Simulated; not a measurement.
# C8H14: one molecule under many settings

How do the results and run time of C8H14 respond when the settings are drawn wide?

The runs use an electronic-structure code, Gaussian basis; the settings change from run to run.

## Step 1: The molecule

The structure was relaxed beforehand with PBE0-D4 in a triple-zeta def2 set.

SMILES `C#CCCCCCC`, 22 atoms, charge 0, spin multiplicity 1.

Atoms are counted from 1 here; the program's logs count them from 0.

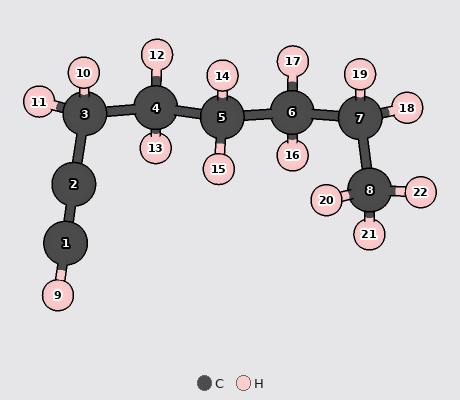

The structure; carbon dark grey, hydrogen pink; atoms are numbered from 1 in the order of the file.

## Step 2: r2SCAN/aug-cc-pVTZ

Set apart from the defaults: finite nuclei.

Input file in.yaml:

```yaml
crystal:
  periodic: [false, false, false]
  atoms:
    - {symbol: C, position_ang: [1.440894, -0.253029, -3.378929]}
    - {symbol: C, position_ang: [1.829691, -0.629877, -2.307134]}
    - {symbol: C, position_ang: [2.274760, -1.093523, -1.003186]}
    - {symbol: C, position_ang: [1.125191, -1.320615, -0.019616]}
    - {symbol: C, position_ang: [0.358610, -0.053715, 0.314838]}
    - {symbol: C, position_ang: [-0.795993, -0.300712, 1.272230]}
    - {symbol: C, position_ang: [-1.543893, 0.959346, 1.688562]}
    - {symbol: C, position_ang: [-2.256201, 1.662803, 0.544408]}
    - {symbol: H, position_ang: [1.102770, 0.080389, -4.331120]}
    - {symbol: H, position_ang: [2.975561, -0.360826, -0.586557]}
    - {symbol: H, position_ang: [2.840443, -2.021712, -1.134151]}
    - {symbol: H, position_ang: [1.539087, -1.755829, 0.896391]}
    - {symbol: H, position_ang: [0.440623, -2.065027, -0.439392]}
    - {symbol: H, position_ang: [1.045642, 0.680138, 0.756481]}
    - {symbol: H, position_ang: [-0.008356, 0.391503, -0.614806]}
    - {symbol: H, position_ang: [-1.501680, -1.003310, 0.810790]}
    - {symbol: H, position_ang: [-0.413489, -0.801399, 2.169608]}
    - {symbol: H, position_ang: [-2.276156, 0.695921, 2.458926]}
    - {symbol: H, position_ang: [-0.840791, 1.653284, 2.164495]}
    - {symbol: H, position_ang: [-1.554773, 2.026003, -0.209985]}
    - {symbol: H, position_ang: [-2.956602, 0.986663, 0.045018]}
    - {symbol: H, position_ang: [-2.825329, 2.523523, 0.903140]}
basis:
  gaussian: {orbitals: aug-cc-pVTZ, nuclear_model: gaussian}
hamiltonian: {xc: {name: r2SCAN}}
output: {forces: true}
```

Command:

```console
dft run in.yaml --threads 2 --pin off --events-out ev --progress --plain --max-ram 32768MiB --backend cuda --devices 0, --max-vram 18GiB
```

Output:

```text
Functional definition: r2SCAN
  name "r2SCAN"
  cite "Furness, Kaplan, Ning, Perdew & Sun, J. Phys. Chem. Lett. 11, 8208 (2020) doi:10.1021/acs.jpclett.0c02405"
  cite "Furness, Kaplan, Ning, Perdew & Sun, J. Phys. Chem. Lett. 11, 9248 (2020) doi:10.1021/acs.jpclett.0c03077"
  parent r2scan
  parameter k0 = 0.174
  parameter k1 = 0.065
  parameter a1 = 4.9479
  exchange = r2scan_x(k0 = k0, k1 = k1, a1 = a1)
  correlation = r2scan_c
2472 factors; their error is unknown
mean field evaluation 1: about -8493.8409 eV, gradient 1.0e2 eV
mean field evaluation 2: about -8457.8962 eV, gradient 1.5e2 eV
mean field evaluation 4: about -8518.9722 eV, gradient 2.7e1 eV
mean field evaluation 8: about -8520.7084 eV, gradient 4.2e-1 eV
mean field evaluation 16: about -8520.6456 eV, gradient 1.2e-3 eV
mean field -8520.64555004 eV, -313.1279484630 hartree, gradient 7.9e-5 eV, S^2 0.000000; 0 other end points of the search recorded, 0 dependent functions left out
the calculation of the forces begins
reference -8520.64558214 eV, -313.1279496425 hartree; 31, 31 occupied and 659, 659 virtual orbitals, 2472 factors
Total energy: -8520.64558214 eV, -313.1279496425 hartree
Atom 0 at     1.440894    -0.253029    -3.378929 Å, force    -0.119272     0.106018    -0.313386 eV/Å
Atom 1 at     1.829691    -0.629877    -2.307134 Å, force     0.103411    -0.084971     0.239906 eV/Å
Atom 2 at     2.274760    -1.093523    -1.003186 Å, force     0.118049     0.027131    -0.135871 eV/Å
Atom 3 at     1.125191    -1.320615    -0.019616 Å, force    -0.060049    -0.147537     0.091459 eV/Å
Atom 4 at     0.358610    -0.053715     0.314838 Å, force     0.030865     0.137019    -0.069203 eV/Å
Atom 5 at    -0.795993    -0.300712     1.272230 Å, force    -0.037596    -0.135362     0.059369 eV/Å
Atom 6 at    -1.543893     0.959346     1.688562 Å, force    -0.016837     0.056330     0.150744 eV/Å
Atom 7 at    -2.256201     1.662803     0.544408 Å, force    -0.070364     0.079529    -0.116954 eV/Å
Atom 8 at     1.102770     0.080389    -4.331120 Å, force     0.025887    -0.022848     0.068560 eV/Å
Atom 9 at     2.975561    -0.360826    -0.586557 Å, force     0.001065    -0.003772     0.009968 eV/Å
Atom 10 at     2.840443    -2.021712    -1.134151 Å, force     0.003636     0.002429     0.006823 eV/Å
Atom 11 at     1.539087    -1.755829     0.896391 Å, force    -0.000668     0.003007    -0.003256 eV/Å
Atom 12 at     0.440623    -2.065027    -0.439392 Å, force     0.002476     0.006048    -0.000173 eV/Å
Atom 13 at     1.045642     0.680138     0.756481 Å, force     0.002919     0.002882     0.001857 eV/Å
Atom 14 at    -0.008356     0.391503    -0.614806 Å, force     0.001784    -0.010203     0.007257 eV/Å
Atom 15 at    -1.501680    -1.003310     0.810790 Å, force     0.000272     0.001784    -0.002777 eV/Å
Atom 16 at    -0.413489    -0.801399     2.169608 Å, force     0.002059    -0.001560    -0.003985 eV/Å
Atom 17 at    -2.276156     0.695921     2.458926 Å, force     0.005183     0.003885    -0.005804 eV/Å
Atom 18 at    -0.840791     1.653284     2.164495 Å, force    -0.000965    -0.005211    -0.002889 eV/Å
Atom 19 at    -1.554773     2.026003    -0.209985 Å, force    -0.018645    -0.004704     0.019996 eV/Å
Atom 20 at    -2.956602     0.986663     0.045018 Å, force     0.014834     0.008873     0.008660 eV/Å
Atom 21 at    -2.825329     2.523523     0.903140 Å, force     0.011956    -0.018767    -0.010302 eV/Å
Dipole moment:     0.008053    -0.042103     0.177424 e Å
```

Wall time 6.5 s (1 × H100 (card shared with other runs) with 2 threads of AMD EPYC 7R13, shared host); peak host memory 1.2 GiB.

Largest force 0.352 eV/Å, dipole 0.88 D.

## Step 3: wB97/6-31++G**

Options: charge -1, multiplicity 2, density fitting with def2-universal-jkfit, the search for lower states set to off.

in.yaml: that of step 2 with these lines changed.

```diff
@@ -26,4 +26,7 @@
 basis:
-  gaussian: {orbitals: aug-cc-pVTZ, nuclear_model: gaussian}
-hamiltonian: {xc: {name: r2SCAN}}
+  gaussian: {orbitals: "6-31++G**", fitting: {mean_field: def2-universal-jkfit}}
+total_charge: -1
+magnetization: {spin_polarized: true, initial_magnetization: 1}
+hamiltonian: {xc: {name: wB97}}
+scf: {lower_state_search: off}
 output: {forces: true}
```

Command:

```console
dft run in.yaml --threads 2 --pin off --events-out ev --progress --plain --max-ram 32768MiB --backend cpu
```

Output:

```text
Functional definition: wB97
  name "wB97"
  cite "Chai & Head-Gordon, J. Chem. Phys. 128, 084106 (2008) doi:10.1063/1.2834918"
  cite "Becke, J. Chem. Phys. 107, 8554 (1997) doi:10.1063/1.475007"
  parameter omega = 0.4/bohr
  parameter cx1 = 1.13116
  parameter cx2 = -2.74915
  parameter cx3 = 12.0900
  parameter cx4 = -5.71642
  parameter css1 = -2.55352
  parameter css2 = 11.8926
  parameter css3 = -26.9452
  parameter css4 = 17.0927
  parameter cos1 = 3.99051
  parameter cos2 = -17.0066
  parameter cos3 = 1.07292
  parameter cos4 = 8.88211
  # The coefficients of nought are those of the uniform gas.
  exchange = spin_sum(e_x_unif_sr(omega)*poly(b97_u_x, 1, cx1, cx2, cx3, cx4)) + exact_x_lr(omega)
  correlation = spin_sum(e_c_pw_same_spin*poly(b97_u_same, 1, css1, css2, css3, css4))
      + integral(e_c_pw_opposite_spin*poly(b97_u_opposite, 1, cos1, cos2, cos3, cos4))
these checks for a lower state are left out or cut short: stability, starts, cluster_reference, orbital_swaps, neighbouring_geometries, increment
852 factors; integrals over basis functions are off by at most 2.1e-1 eV
852 factors; integrals over basis functions are off by at most 1.5e-4 eV
mean field evaluation 1: about -8512.0101 eV, gradient 3.6e1 eV
mean field evaluation 2: about -8515.5310 eV, gradient 3.1e1 eV
mean field evaluation 4: about -8520.8953 eV, gradient 2.1e0 eV
mean field evaluation 8: about -8521.0099 eV, gradient 2.0e-1 eV
mean field evaluation 16: about -8521.0386 eV, gradient 7.5e-1 eV
mean field -8521.05571423 eV, -313.1430217188 hartree, gradient 2.0e-6 eV, S^2 0.750660; 0 other end points of the search recorded, 0 dependent functions left out
the calculation of the forces begins
reference -8521.05571599 eV, -313.1430217836 hartree; 32, 31 occupied and 204, 205 virtual orbitals, 852 factors
Total energy: -8521.05571599 eV, -313.1430217836 hartree
Atom 0 at     1.440894    -0.253029    -3.378929 Å, force    -0.257528     0.310689    -0.809532 eV/Å
Atom 1 at     1.829691    -0.629877    -2.307134 Å, force     0.053455    -0.237452     0.444118 eV/Å
Atom 2 at     2.274760    -1.093523    -1.003186 Å, force     0.095876    -0.039314     0.347683 eV/Å
Atom 3 at     1.125191    -1.320615    -0.019616 Å, force     0.075501    -0.070495     0.040583 eV/Å
Atom 4 at     0.358610    -0.053715     0.314838 Å, force     0.044199     0.170055    -0.065471 eV/Å
Atom 5 at    -0.795993    -0.300712     1.272230 Å, force    -0.029302    -0.101106     0.049627 eV/Å
Atom 6 at    -1.543893     0.959346     1.688562 Å, force     0.053184     0.026449     0.096271 eV/Å
Atom 7 at    -2.256201     1.662803     0.544408 Å, force    -0.055571     0.071380    -0.079954 eV/Å
Atom 8 at     1.102770     0.080389    -4.331120 Å, force    -0.056739     0.071413    -0.192032 eV/Å
Atom 9 at     2.975561    -0.360826    -0.586557 Å, force     0.129774     0.016687     0.098969 eV/Å
Atom 10 at     2.840443    -2.021712    -1.134151 Å, force     0.122733    -0.096234     0.043040 eV/Å
Atom 11 at     1.539087    -1.755829     0.896391 Å, force     0.121720    -0.085566     0.099609 eV/Å
Atom 12 at     0.440623    -2.065027    -0.439392 Å, force    -0.121692    -0.124847    -0.067204 eV/Å
Atom 13 at     1.045642     0.680138     0.756481 Å, force     0.096685     0.055015     0.079685 eV/Å
Atom 14 at    -0.008356     0.391503    -0.614806 Å, force    -0.093156     0.097621    -0.174013 eV/Å
Atom 15 at    -1.501680    -1.003310     0.810790 Å, force    -0.131126    -0.128092    -0.066313 eV/Å
Atom 16 at    -0.413489    -0.801399     2.169608 Å, force     0.074350    -0.050166     0.094276 eV/Å
Atom 17 at    -2.276156     0.695921     2.458926 Å, force    -0.132445    -0.032683     0.130989 eV/Å
Atom 18 at    -0.840791     1.653284     2.164495 Å, force     0.098430     0.067275     0.066213 eV/Å
Atom 19 at    -1.554773     2.026003    -0.209985 Å, force     0.118356     0.032464    -0.113345 eV/Å
Atom 20 at    -2.956602     0.986663     0.045018 Å, force    -0.099059    -0.116330    -0.084923 eV/Å
Atom 21 at    -2.825329     2.523523     0.903140 Å, force    -0.107645     0.163237     0.061724 eV/Å
Dipole moment:    -2.096723     1.105456    -1.202556 e Å
Checks for a lower state left out: stability, starts, cluster_reference, orbital_swaps, neighbouring_geometries, increment
```

Run time: 1.9 min. Hardware: 2 threads of AMD EPYC 7R13, shared host; peak memory 1.3 GiB.

Largest force 0.905 eV/Å, ⟨S²⟩ 0.751.

## Step 4: LC-wPBE/def2-TZVPD

This run has charge -1, multiplicity 2, density fitting with def2-universal-jkfit, a point charge of 0.50 e beside it.

in.yaml: that of step 3 with these lines changed.

```diff
@@ -26,7 +26,5 @@
 basis:
-  gaussian: {orbitals: "6-31++G**", fitting: {mean_field: def2-universal-jkfit}}
+  gaussian: {orbitals: def2-TZVPD, fitting: {mean_field: def2-universal-jkfit}, point_charges: [{charge: 0.50, position_ang: [6.721, -0.113, -0.523]}]}
 total_charge: -1
 magnetization: {spin_polarized: true, initial_magnetization: 1}
-hamiltonian: {xc: {name: wB97}}
-scf: {lower_state_search: off}
-output: {forces: true}
+hamiltonian: {xc: {name: LC-wPBE}}
```

Command:

```console
dft run in.yaml --threads 2 --pin off --events-out ev --progress --plain --max-ram 32768MiB --backend cuda --devices 0, --max-vram 18GiB
```

Output:

```text
Functional definition: LC-wPBE
  name "LC-wPBE"
  cite "Vydrov & Scuseria, J. Chem. Phys. 125, 234109 (2006) doi:10.1063/1.2409292"
  cite "Heyd & Scuseria, J. Chem. Phys. 120, 7274 (2004) doi:10.1063/1.1668634"
  cite "Ernzerhof & Perdew, J. Chem. Phys. 109, 3313 (1998) doi:10.1063/1.476928"
  cite "Perdew, Burke & Ernzerhof, Phys. Rev. Lett. 77, 3865 (1996) doi:10.1103/PhysRevLett.77.3865"
  parent pbe
  parameter omega = 0.4/bohr
  exchange = pbe_x_sr(omega) + exact_x_lr(omega)
  correlation = pbe_c
852 factors; integrals over basis functions are off by at most 3.4e-1 eV
852 factors; integrals over basis functions are off by at most 3.5e-3 eV
mean field evaluation 1: about -8512.1355 eV, gradient 3.7e1 eV
mean field evaluation 2: about -8515.3854 eV, gradient 3.1e1 eV
mean field evaluation 4: about -8520.8678 eV, gradient 2.6e0 eV
mean field evaluation 8: about -8521.2028 eV, gradient 3.7e-1 eV
mean field evaluation 16: about -8521.2132 eV, gradient 3.2e-3 eV
mean field -8521.21323104 eV, -313.1488103550 hartree, gradient 6.9e-5 eV, S^2 0.750194; 2 other end points of the search recorded, 0 dependent functions left out
reference -8521.21323106 eV, -313.1488103556 hartree; 32, 31 occupied and 390, 391 virtual orbitals, 852 factors
Total energy: -8521.21323106 eV, -313.1488103556 hartree
```

It took 5.5 s on 1 × H100 (card shared with other runs) with 2 threads of AMD EPYC 7R13, shared host; peak host memory 0.92 GiB.

⟨S²⟩ 0.750.

## Step 5: r2SCAN50/6-31++G**

This run has density fitting with cc-pVTZ-jkfit.

in.yaml: that of step 4 with these lines changed.

```diff
@@ -26,5 +26,4 @@
 basis:
-  gaussian: {orbitals: def2-TZVPD, fitting: {mean_field: def2-universal-jkfit}, point_charges: [{charge: 0.50, position_ang: [6.721, -0.113, -0.523]}]}
-total_charge: -1
-magnetization: {spin_polarized: true, initial_magnetization: 1}
-hamiltonian: {xc: {name: LC-wPBE}}
+  gaussian: {orbitals: "6-31++G**", fitting: {mean_field: cc-pVTZ-jkfit}}
+hamiltonian: {xc: {name: r2SCAN50}}
+output: {forces: true}
```

Command:

```console
dft run in.yaml --threads 2 --pin off --events-out ev --progress --plain --max-ram 32768MiB --backend cpu
```

Output:

```text
Functional definition: r2SCAN50
  name "r2SCAN50"
  cite "Bursch, Neugebauer, Ehlert & Grimme, J. Chem. Phys. 156, 134105 (2022) doi:10.1063/5.0086040"
  cite "Furness, Kaplan, Ning, Perdew & Sun, J. Phys. Chem. Lett. 11, 8208 (2020) doi:10.1021/acs.jpclett.0c02405"
  cite "Furness, Kaplan, Ning, Perdew & Sun, J. Phys. Chem. Lett. 11, 9248 (2020) doi:10.1021/acs.jpclett.0c03077"
  parent r2scan
  parameter a = 0.5
  parameter k0 = 0.174
  parameter k1 = 0.065
  parameter a1 = 4.9479
  exchange = (1 - a)*r2scan_x(k0 = k0, k1 = k1, a1 = a1) + a*exact_x
  correlation = r2scan_c
1052 factors; integrals over basis functions are off by at most 1.9e-1 eV
mean field evaluation 1: about -8504.3794 eV, gradient 7.1e1 eV
mean field evaluation 2: about -8508.8372 eV, gradient 5.7e1 eV
mean field evaluation 4: about -8516.9619 eV, gradient 4.8e0 eV
mean field evaluation 8: about -8517.0206 eV, gradient 3.8e-2 eV
mean field evaluation 16: about -8517.0206 eV, gradient 3.4e-5 eV
mean field -8517.02062150 eV, -312.9947347964 hartree, gradient 3.4e-5 eV, S^2 0.000000; 0 other end points of the search recorded, 0 dependent functions left out
the calculation of the forces begins
reference -8517.02065361 eV, -312.9947359763 hartree; 31, 31 occupied and 205, 205 virtual orbitals, 1052 factors
Total energy: -8517.02065361 eV, -312.9947359763 hartree
Atom 0 at     1.440894    -0.253029    -3.378929 Å, force     0.043300    -0.033636     0.081342 eV/Å
Atom 1 at     1.829691    -0.629877    -2.307134 Å, force    -0.122257     0.090312    -0.257676 eV/Å
Atom 2 at     2.274760    -1.093523    -1.003186 Å, force     0.188629    -0.063654     0.198760 eV/Å
Atom 3 at     1.125191    -1.320615    -0.019616 Å, force    -0.030516    -0.124040     0.024480 eV/Å
Atom 4 at     0.358610    -0.053715     0.314838 Å, force     0.039245     0.147065    -0.060110 eV/Å
Atom 5 at    -0.795993    -0.300712     1.272230 Å, force    -0.042381    -0.133940     0.034577 eV/Å
Atom 6 at    -1.543893     0.959346     1.688562 Å, force     0.011136     0.048808     0.128530 eV/Å
Atom 7 at    -2.256201     1.662803     0.544408 Å, force    -0.045921     0.035916    -0.090911 eV/Å
Atom 8 at     1.102770     0.080389    -4.331120 Å, force     0.071348    -0.066779     0.193915 eV/Å
Atom 9 at     2.975561    -0.360826    -0.586557 Å, force    -0.166848    -0.158730    -0.100997 eV/Å
Atom 10 at     2.840443    -2.021712    -1.134151 Å, force    -0.140879     0.211389     0.019014 eV/Å
Atom 11 at     1.539087    -1.755829     0.896391 Å, force    -0.076664     0.100230    -0.195179 eV/Å
Atom 12 at     0.440623    -2.065027    -0.439392 Å, force     0.142219     0.158442     0.082592 eV/Å
Atom 13 at     1.045642     0.680138     0.756481 Å, force    -0.138820    -0.157088    -0.083597 eV/Å
Atom 14 at    -0.008356     0.391503    -0.614806 Å, force     0.064140    -0.101677     0.191189 eV/Å
Atom 15 at    -1.501680    -1.003310     0.810790 Å, force     0.142274     0.151949     0.090068 eV/Å
Atom 16 at    -0.413489    -0.801399     2.169608 Å, force    -0.074500     0.114181    -0.183449 eV/Å
Atom 17 at    -2.276156     0.695921     2.458926 Å, force     0.150179     0.051269    -0.173528 eV/Å
Atom 18 at    -0.840791     1.653284     2.164495 Å, force    -0.145745    -0.145178    -0.108554 eV/Å
Atom 19 at    -1.554773     2.026003    -0.209985 Å, force    -0.144123    -0.074946     0.166839 eV/Å
Atom 20 at    -2.956602     0.986663     0.045018 Å, force     0.151544     0.137168     0.111430 eV/Å
Atom 21 at    -2.825329     2.523523     0.903140 Å, force     0.124641    -0.187063    -0.068735 eV/Å
Dipole moment:     0.003924    -0.038462     0.164675 e Å
```

Run time: 11 s. Hardware: 2 threads of AMD EPYC 7R13, shared host; peak memory 0.58 GiB.

Largest force 0.299 eV/Å, dipole 0.81 D.

## Step 6: HSE06/def2-TZVP

Set apart from the defaults: D3(BJ) dispersion.

in.yaml: that of step 5 with these lines changed.

```diff
@@ -26,4 +26,4 @@
 basis:
-  gaussian: {orbitals: "6-31++G**", fitting: {mean_field: cc-pVTZ-jkfit}}
-hamiltonian: {xc: {name: r2SCAN50}}
+  gaussian: {orbitals: def2-TZVP}
+hamiltonian: {xc: {name: HSE06}, dispersion: d3bj}
 output: {forces: true}
```

Command:

```console
dft run in.yaml --threads 2 --pin off --events-out ev --progress --plain --max-ram 32768MiB --backend cuda --devices 0, --max-vram 18GiB
```

Output:

```text
Functional definition: HSE06
  name "HSE06"
  cite "Heyd, Scuseria & Ernzerhof, J. Chem. Phys. 118, 8207 (2003) doi:10.1063/1.1564060"
  cite "Krukau, Vydrov, Izmaylov & Scuseria, J. Chem. Phys. 125, 224106 (2006) doi:10.1063/1.2404663"
  cite "Heyd & Scuseria, J. Chem. Phys. 120, 7274 (2004) doi:10.1063/1.1668634"
  cite "Ernzerhof & Perdew, J. Chem. Phys. 109, 3313 (1998) doi:10.1063/1.476928"
  cite "Perdew, Burke & Ernzerhof, Phys. Rev. Lett. 77, 3865 (1996) doi:10.1103/PhysRevLett.77.3865"
  parent pbe
  parameter a = 0.25
  parameter omega = 0.11/bohr
  # The whole range is PBE's own exchange, as in plane waves. The composition of these papers is wPBEh.
  exchange = pbe_x - a*pbe_x_sr(omega) + a*exact_x_sr(omega)
  correlation = pbe_c
2056 factors; their error is unknown
153 factors; integrals over basis functions are off by at most 2.6e-7 eV
mean field evaluation 1: about -8496.0947 eV, gradient 8.8e1 eV
mean field evaluation 2: about -8483.8589 eV, gradient 1.1e2 eV
mean field evaluation 4: about -8514.5134 eV, gradient 1.4e1 eV
mean field evaluation 8: about -8514.9272 eV, gradient 2.5e-1 eV
mean field evaluation 16: about -8514.8919 eV, gradient 6.7e-4 eV
mean field -8514.89194326 eV, -312.9165073138 hartree, gradient 8.3e-6 eV, S^2 0.000000; 0 other end points of the search recorded, 0 dependent functions left out
the calculation of the forces begins
reference -8514.89200004 eV, -312.9165094005 hartree; 31, 31 occupied and 301, 301 virtual orbitals, 2056 factors
Total energy: -8515.21464620 eV, -312.9283664281 hartree
Atom 0 at     1.440894    -0.253029    -3.378929 Å, force    -0.015125     0.011574    -0.040627 eV/Å
Atom 1 at     1.829691    -0.629877    -2.307134 Å, force     0.018812    -0.012852     0.034224 eV/Å
Atom 2 at     2.274760    -1.093523    -1.003186 Å, force     0.003339     0.003567    -0.015948 eV/Å
Atom 3 at     1.125191    -1.320615    -0.019616 Å, force    -0.002763    -0.005751     0.007112 eV/Å
Atom 4 at     0.358610    -0.053715     0.314838 Å, force     0.002904     0.000867     0.000469 eV/Å
Atom 5 at    -0.795993    -0.300712     1.272230 Å, force    -0.001429    -0.004057     0.004665 eV/Å
Atom 6 at    -1.543893     0.959346     1.688562 Å, force    -0.003443     0.003554     0.004606 eV/Å
Atom 7 at    -2.256201     1.662803     0.544408 Å, force    -0.006178     0.005314    -0.002785 eV/Å
Atom 8 at     1.102770     0.080389    -4.331120 Å, force     0.000990     0.000947     0.001083 eV/Å
Atom 9 at     2.975561    -0.360826    -0.586557 Å, force     0.003675     0.002776     0.002838 eV/Å
Atom 10 at     2.840443    -2.021712    -1.134151 Å, force     0.002527    -0.004775     0.000306 eV/Å
Atom 11 at     1.539087    -1.755829     0.896391 Å, force     0.002561    -0.001699     0.002659 eV/Å
Atom 12 at     0.440623    -2.065027    -0.439392 Å, force    -0.002042    -0.002094    -0.001631 eV/Å
Atom 13 at     1.045642     0.680138     0.756481 Å, force     0.002504     0.001009     0.002135 eV/Å
Atom 14 at    -0.008356     0.391503    -0.614806 Å, force    -0.001685     0.000319    -0.001718 eV/Å
Atom 15 at    -1.501680    -1.003310     0.810790 Å, force    -0.001789    -0.001986    -0.001669 eV/Å
Atom 16 at    -0.413489    -0.801399     2.169608 Å, force     0.000586    -0.001115     0.003247 eV/Å
Atom 17 at    -2.276156     0.695921     2.458926 Å, force    -0.002542    -0.000778     0.002411 eV/Å
Atom 18 at    -0.840791     1.653284     2.164495 Å, force     0.001947     0.002543     0.001447 eV/Å
Atom 19 at    -1.554773     2.026003    -0.209985 Å, force     0.000501     0.001400    -0.002015 eV/Å
Atom 20 at    -2.956602     0.986663     0.045018 Å, force    -0.002144    -0.001451    -0.001490 eV/Å
Atom 21 at    -2.825329     2.523523     0.903140 Å, force    -0.001205     0.002691     0.000683 eV/Å
Dipole moment:     0.008789    -0.042479     0.169916 e Å
```

Run time: 3.5 s. Hardware: 1 × H100 (card shared with other runs) with 2 threads of AMD EPYC 7R13, shared host; peak host memory 0.93 GiB.

Largest force 0.045 eV/Å, dipole 0.84 D.

[end of part 1 of 2]
